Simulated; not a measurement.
# Ta_Al (+1) in a 56-atom cell of Al2HgS4 (I-4), part 2 of 2

One charge state (+1) of a substitutional impurity in Al2HgS4 (I-4), run in a cell of 56 host atoms with 1 Al taken out and 1 Ta put in.

Plane-wave PAW DFT, PBEsol; relaxation and single points of a defect supercell at fixed charge in a uniform background.

So far: Starting point; Relaxing the atoms, PBEsol.

## (3) Single point

Level of this step: plane-wave PAW DFT, PBEsol; single point of a charged defect supercell on the structure relaxed with PBEsol.

This run also reports how far each state near the gap is spread, and the spin density at the nuclei.

Input file qp1_M1.point/input.yaml:

```yaml
crystal:
  checkpoint: "../qp1_M1.relax.run"
  host: checkpoint
total_charge: 1
basis:
  ecutwfc: 420
  xc_grid: 2
hamiltonian:
  xc: pbesol
kpoints:
  mp_grid: { grid: [1, 1, 1], shift: [0.25, 0.25, 0.25] }
magnetization:
  spin_polarized: true
  initial_magnetization: 1
  spin_locking: { lock_magnetization: hard }
scf:
  occupations: { method: fixed }
  max_iter: 100
output:
  forces: true
  eigenvalues: true
  charged_corrections:
    epsilon: [6.12, 6.12, 5.71]
    static_epsilon: [10.48, 10.48, 9.47]
    defect_position: [0.625, 0.375, 0.75]
  eigenstates: { localisation: true }
  populations: true
  efg: {}
checkpoint:
  read: "../qp1_M1.relax.run"
  write: "../qp1_M1.point.run"
  compress: false
  write_wavefunctions: false
  write_every: 100000
```

Run with:

```bash
$ dft run input.yaml --threads 4 --pin off --max-ram 6594MiB --backend cpu --events-out ev --progress --plain --runs-dir out
```

Numbers of over 12 decimals in the logs are rounded to 6 here.

Log:

```text
[...]
crystal.checkpoint: the structure is that of <dir>, a `relax` run, at its step 5: its result, under pbesol at a charge of 1 e; 56 atoms read, 0 with a starting moment; crystal.structure_sha256 for this input is
Ta, Hg: output.efg is read without spin–orbit coupling, which moves field gradients at and beside such atoms by some per cent and up to a factor of two; PAW files take it under magnetization.noncollinear and magnetization.spin_orbit
[...]
Crystal: 56 atoms, lattice volume = 1238.615 Å³
Basis set: ecut = 420 eV, 24211 PW (Γ), exchange–correlation on 180×180×180 points (8 copies of the dense FFT grid, shifted against one another)
Bands: 261, of which v1, the nominal top of the filled ones, is band 205 counted from 1 (204 counted from 0)
Symmetry: 1 space group operations
[...]
k-points: 1
[...]
Stability of the state it starts from, as read at its close in the collinear treatment: not read negative (Ritz values of 1 − χ₀K, real part plus size of imaginary part, from 1.1 to 1.4, by its mixing steps under no symmetry); [...]
Starting moments: Σ|m| = 1 μB on 56 of 56 sites; this step starts from the density that it was given
[...]
SCF iter   1: F=—  HF=-155386.930228 eV  |F-HF|=—  |Δ(HF+E_count)|=         —  Δρ=5.36e-7 (↑5.36e-7 ↓5.33e-7)  dr2=2.06e-8  dr2_m=9.57e-12  M=1.000 μB ∫|m|=1.143 μB  β_m=0.30  ethr=1.59e-11  ⟨swp⟩=4.0  Hψ=1274  notcnv=0
[...]
SCF iter   2: F=-155386.930228 eV  HF=-155386.930228 eV  |F-HF|=5.18e-9  |Δ(HF+E_count)|=   2.76e-9  Δρ=4.12e-7 (↑4.12e-7 ↓4.10e-7)  dr2=1.27e-8  dr2_m=5.77e-12  M=1.000 μB ∫|m|=1.143 μB  ethr=5.04e-12  ⟨swp⟩=2.0  Hψ=838  notcnv=0
SCF 1 converged in 2 iterations: F = -155386.930228 eV  dr2 = 1.27e-8
[...]
SCF converged after 2 iterations
[...]
Magnetization: 1.0000 μB (205.0000 up, 204.0000 down)
Absolute magnetization: 1.1449 μB (∫|ρ↑−ρ↓|, with the PAW one-centre terms)
[...]
Per-site moments (μB) at R_I (Å): [(-8.493230433337977e-5, 0.933913), (0.000246886, 0.933089), (0.000597141, 1.042651), [... 53 left out ...]
Free energy (F): -155386.930228 eV
[...]
Internal energy: -155386.930228 eV  (E = F + TS)
E sigma→0 (E₀):  -155386.930228 eV
Fermi energy:    6.997969 (↑ 6.997969, ↓ 5.051319) eV
[...]
--- Forces (eV/Å), atoms counted from 1 ---
  atom   1  Al    -0.00056809     0.00115755    -0.00036790
  atom   2  Al     0.00104193     0.00305068     0.00204448
  [... 6 atoms left out ...]
  atom   9  Al    -0.00605269     0.00386190    -0.00216925
  [... 4 atoms left out ...]
  atom  14  S      0.00829829    -0.00129038     0.00271323
  [... 15 atoms left out ...]
  atom  30  Al     0.00539965    -0.00345113    -0.00062145
  [... 5 atoms left out ...]
  atom  36  Ta     0.00051132     0.00169597     0.00003251
  atom  37  Al     0.00322158     0.00343976    -0.00133433
  [... 1 atom left out ...]
  atom  39  S     -0.00219223    -0.00862422    -0.00346454
  [... 1 atom left out ...]
  atom  41  S     -0.00677821     0.00130585     0.00592562
  [... 2 atoms left out ...]
  atom  44  Al    -0.00321628    -0.00344842    -0.00104471
  atom  45  Hg     0.01799053    -0.00398668     0.00608323
  [... 8 atoms left out ...]
  atom  54  S      0.00188281     0.00563348    -0.00183754
  [... 2 atoms left out ...]
  max |Σ_I F_I| component: 1.44e-5 eV/Å
--- PAW observables at the nuclei: V_zz in 10²¹ V/m², potentials from the cell's mean, atoms counted from 1 ---
  [... 16 lines on atoms farther from the defect left out ...]
  atom   9  Al V_zz =    +1.046763   η = 0.7559   by run symmetry: allowed
            electrostatic potential = -1227.263531 V   contact ρ = 10041.654336 e/Å³   contact ρ_s (e/Å³): all electrons +0.255362, valence +0.258248
  [... 8 lines on atoms farther from the defect left out ...]
  atom  14  S  V_zz =    -4.533897   η = 0.8634   by run symmetry: allowed
[...]
atom  30  Al V_zz =    +1.048615   η = 0.7425   by run symmetry: allowed
[...]
atom  36  Ta V_zz =   +16.113175   η = 0.0035   by run symmetry: allowed
[...]
atom  37  Al V_zz =    +1.054937   η = 0.7398   by run symmetry: allowed
[...]
atom  39  S  V_zz =    -4.537440   η = 0.8639   by run symmetry: allowed
[...]
atom  41  S  V_zz =    -4.536226   η = 0.8634   by run symmetry: allowed
[...]
atom  44  Al V_zz =    +1.051798   η = 0.7411   by run symmetry: allowed
[...]
atom  45  Hg V_zz =   +16.892271   η = 0.3701   by run symmetry: allowed
[...]
atom  54  S  V_zz =    -4.540898   η = 0.8635   by run symmetry: allowed
[...]
F Makov-Payne    = n/a  (the rows are of the electrons' constant alone; dft place-levels tells what screens the charge)
[...]
--- Band table (eV) ---
[...]
--- Löwdin populations: 56 sites ---
  site symbol       q [e]    m [muB]
     0     Al      2.4600     0.0000
     1     Al      2.4365     0.0012
  [... 6 atoms left out ...]
     8     Al      2.4486     0.0157
  [... 4 atoms left out ...]
    13      S      6.3449    -0.0089
  [... 15 atoms left out ...]
    29     Al      2.4485     0.0156
  [... 5 atoms left out ...]
    35     Ta     12.2630     0.7194
    36     Al      2.4485     0.0157
  [... 1 atom left out ...]
    38      S      6.3449    -0.0089
  [... 1 atom left out ...]
    40      S      6.3451    -0.0089
  [... 2 atoms left out ...]
    43     Al      2.4486     0.0157
    44     Hg     18.8538     0.0168
  [... 8 atoms left out ...]
    53      S      6.3448    -0.0089
  [... 2 atoms left out ...]
  spilling = 0.009435 (of n_electrons = 409.000000)
```

The job ended after 39 s (4 threads of Arm Neoverse V1, shared host; peak memory 3.4 GiB).

From eigenstates.tsv, first k-point; energies on the run's zero. The participation number counts the atoms that a state is spread over, of 56; bands count from 0.

| spin | band | energy (eV) | occupation | participation | largest share on | share |
| --- | --- | --- | --- | --- | --- | --- |
| down | 198 | 4.966 | 1.00 | 38.8 | S40 | 0.04 |
| down | 199 | 4.982 | 1.00 | 35.5 | S33 | 0.05 |
| down | 200 | 5.036 | 1.00 | 32.0 | S21 | 0.06 |
| down | 201 | 5.037 | 1.00 | 33.1 | S56 | 0.06 |
| down | 202 | 5.048 | 1.00 | 30.5 | S18 | 0.06 |
| down | 203 | 5.051 | 1.00 | 37.6 | S25 | 0.04 |
| down | 204 | 7.545 | 0.00 | 5.4 | Ta36 | 0.41 |
| down | 205 | 7.721 | 0.00 | 5.4 | Ta36 | 0.41 |
| down | 206 | 8.151 | 0.00 | 17.8 | Ta36 | 0.18 |
| down | 207 | 8.265 | 0.00 | 23.0 | Ta36 | 0.15 |
| down | 208 | 8.266 | 0.00 | 21.2 | Ta36 | 0.17 |
| up | 199 | 4.967 | 1.00 | 35.1 | S33 | 0.05 |
| up | 200 | 5.030 | 1.00 | 32.0 | S21 | 0.06 |
| up | 201 | 5.035 | 1.00 | 32.9 | S56 | 0.06 |
| up | 202 | 5.045 | 1.00 | 30.0 | S18 | 0.06 |
| up | 203 | 5.048 | 1.00 | 37.5 | S25 | 0.04 |
| up | 204 | 6.998 | 1.00 | 4.2 | Ta36 | 0.47 |
| up | 205 | 7.552 | 0.00 | 4.8 | Ta36 | 0.44 |
| up | 206 | 8.056 | 0.00 | 11.9 | Ta36 | 0.25 |
| up | 207 | 8.172 | 0.00 | 10.4 | Ta36 | 0.28 |
| up | 208 | 8.202 | 0.00 | 16.6 | Ta36 | 0.21 |
| up | 209 | 8.387 | 0.00 | 37.5 | Ta36 | 0.06 |

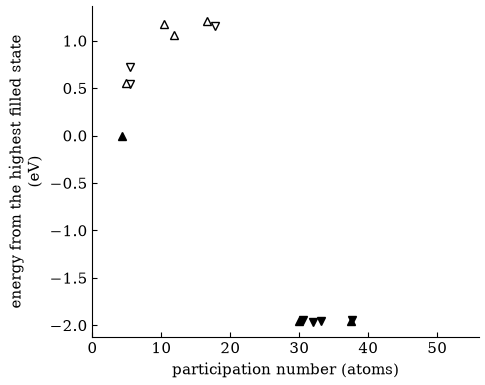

States next to the filling edge at the first k-point: energy against spread. Filled marks are occupied, open marks empty; triangles up and down are the spins.

Under PBEsol at one point at (¼, ¼, ¼), the highest filled state is spin up, spread over 4 of 56 atoms, and the lowest empty one, 0.55 eV above it, is spin down, spread over 5 of 56 atoms.

Valence electrons by atom (Löwdin), nearest atoms first, with the excess over far atoms of the same element, which can also hold differences between inequivalent host sites (the log counts sites from 0):

| atom | distance from the centre (Å) | electrons | excess |
| --- | --- | --- | --- |
| Ta36 | 0.00 | 12.263 | - |
| S14 | 2.31 | 6.345 | -0.082 |
| S41 | 2.31 | 6.345 | -0.082 |
| S39 | 2.31 | 6.345 | -0.082 |
| S54 | 2.31 | 6.345 | -0.082 |
| Al9 | 3.83 | 2.449 | -0.006 |
| Al30 | 3.84 | 2.449 | -0.006 |
| Al44 | 3.84 | 2.449 | -0.006 |

The largest moments in the atoms' spheres: Ta36 0.36, Al44 0.01, Al9 0.01, Al37 0.01, Al30 0.01, Hg52 0.01 μB.

Contact couplings A = (2/3) μ0 ge μB gN μN ρs / (2S h), for each element's most abundant magnetic isotope:

| atom | isotope | distance from the centre (Å) | contact spin density (e/Å³) | A (MHz) |
| --- | --- | --- | --- | --- |
| Hg17 | 199Hg | 3.91 | 5.50 | 660.4 |
| Hg52 | 199Hg | 3.91 | 5.50 | 660.2 |
| Hg45 | 199Hg | 3.90 | 5.50 | 659.8 |
| Hg38 | 199Hg | 3.90 | 5.49 | 658.9 |
| Ta36 | 181Ta | 0.00 | -1.28 | -102.9 |
| Hg31 | 199Hg | 6.67 | 0.377 | 45.3 |
| Hg10 | 199Hg | 6.67 | 0.374 | 44.9 |
| Hg3 | 199Hg | 6.67 | 0.373 | 44.8 |
| Hg24 | 199Hg | 6.67 | 0.373 | 44.7 |
| Al9 | 27Al | 3.83 | 0.255 | 44.1 |

From the caveats of place-levels on the PBEsol run of this state at one point at (¼, ¼, ¼), each cut to its opening words:

- charge +1 (1 μB): how wide its charge is, is not read beside other atoms or cores, and a band state would take no correction
- charge +1 (1 μB): its displacements don't fall off away from the defect: farther atoms stand 0.017 Å off the host's places

## (4) What came out

```yaml
charge: +1
total_moment: 1.00 μB, locked in the input
energy_gained_in_the_first_finished_relaxation_of_this_state_as_set_up: 1.36 eV, from the randomly displaced start
largest_displacement_from_the_ideal_sites: 0.17 Å
neighbours_of_ta36: S 2.31, S 2.31, S 2.31, S 2.31, Al 3.84, Al 3.84, Al 3.84, Al 3.84 Å
correction_by_place_levels_image_charge_and_alignment_pbesol: 0.35 eV
move_of_ta36_off_its_site: 0.00 Å
highest_filled_state_at_the_first_k_point: spin up, spread over 4 of 56 atoms
lowest_empty_state_at_the_first_k_point: 0.55 eV above it, spin down, spread over 5 of 56 atoms
largest_contact_hyperfine_coupling: 660 MHz (199Hg, Hg17)
```

In words: At charge +1 the cell relaxes by 1.36 eV from its start (a figure that depends in part on that start) in its first finished relaxation; after the last one (PBEsol) atoms stand up to 0.17 Å from the ideal sites; at the first k-point the highest filled state is spread over 4 of 56 atoms and the lowest empty one lies 0.55 eV above it. place-levels (PBEsol) holds charge +1 at 1 μB, and puts (+2/+1) at 1.34 eV and (+1/0) at 2.16 eV (with band filling) (no change of the lowest state) above the valence top, with a gap of 2.14 eV. The energy fell by 1.356 eV from the randomly displaced start; against the sites as typed, Hg38 ends farthest off, by 0.17 Å, once the mean shift is taken out. Keep in mind: one k-point off the zone centre stands for the whole zone; PBEsol makes the gap too small and tends to spread out bound carriers; spin–orbit coupling, which can matter with heavy atoms, is left out.

[Logs are printed without paths, hosts, clocks, repeated set-up lines and the standing remarks that a program may print on its own settings, such as how far it seeks lower states.]

[Hosts, paths, dates, database ids (printed as entryN), source tags and the programs' standing remarks are cut or masked in the printed files.]

[A defect's name tells the site on which it was built; relaxed atoms can leave that site.]

[For some hosts the program warned that the k-mesh of the response run may be too coarse for force constants and the static dielectric constant; such warnings are not shown here.]
